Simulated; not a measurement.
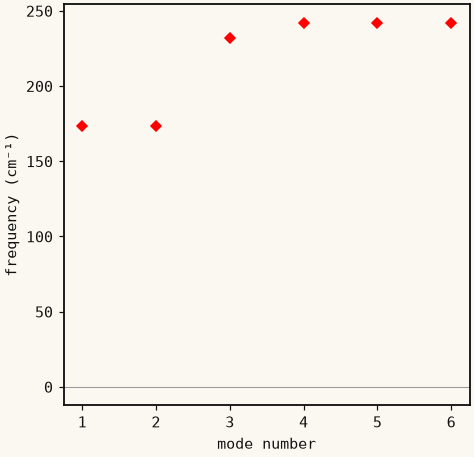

The picture above shows the zone-centre optical phonon frequencies (the three acoustic modes are left out) for PtSe₂, space group P-3m1 (No. 164).

Structure:
```cif
data_structure
_symmetry_space_group_name_H-M 'P 1'
_symmetry_Int_Tables_number 1
_cell_length_a 3.6887
_cell_length_b 3.6887
_cell_length_c 4.3881
_cell_angle_alpha 90.000
_cell_angle_beta 90.000
_cell_angle_gamma 120.000
_cell_volume 51.71
loop_
_atom_site_label
_atom_site_type_symbol
_atom_site_fract_x
_atom_site_fract_y
_atom_site_fract_z
_atom_site_occupancy
Pt1 Pt 0.00000 0.00000 0.00000 1
Se1 Se 0.33333 0.66667 0.28618 1
Se2 Se 0.66667 0.33333 0.71382 1
```

Method: harmonic phonon frequencies at the zone centre with atoms at rest in the given cell, without the long-range term of polar modes, the three translations left out, imaginary frequencies are negative; plane waves with PAW datasets, Γ-centred k mesh. Level: PBE, no spin polarisation.

```tsv
setting	value
wave cutoff	420 eV
k mesh	12×12×10
occupations	Fermi–Dirac
smearing width	0.15 eV
pressure	20 GPa
phonon method	linear response
```

### Are there unstable modes?

No frequency is imaginary, so the structure is stable to these displacements (zone-boundary modes weren't tested here).

### Where does the highest mode lie?

The highest mode lies at 242.2 cm⁻¹.

Keep in mind: metal sensitive to the k mesh.

The computed values:

```csv
frequency (cm⁻¹)
173.2
173.2
232.0
241.8
241.8
242.2
```

Timing: the PBE phonon run behind this needed 4.1 min of wall time on one thread of Arm Neoverse V2, with a peak memory of 2 GiB. The command was `dft run input.yaml --threads 1 --pin off --max-ram 3072MiB --backend cpu --events-out ev --progress --plain --runs-dir out`. The host was shared, and the program was a development build.
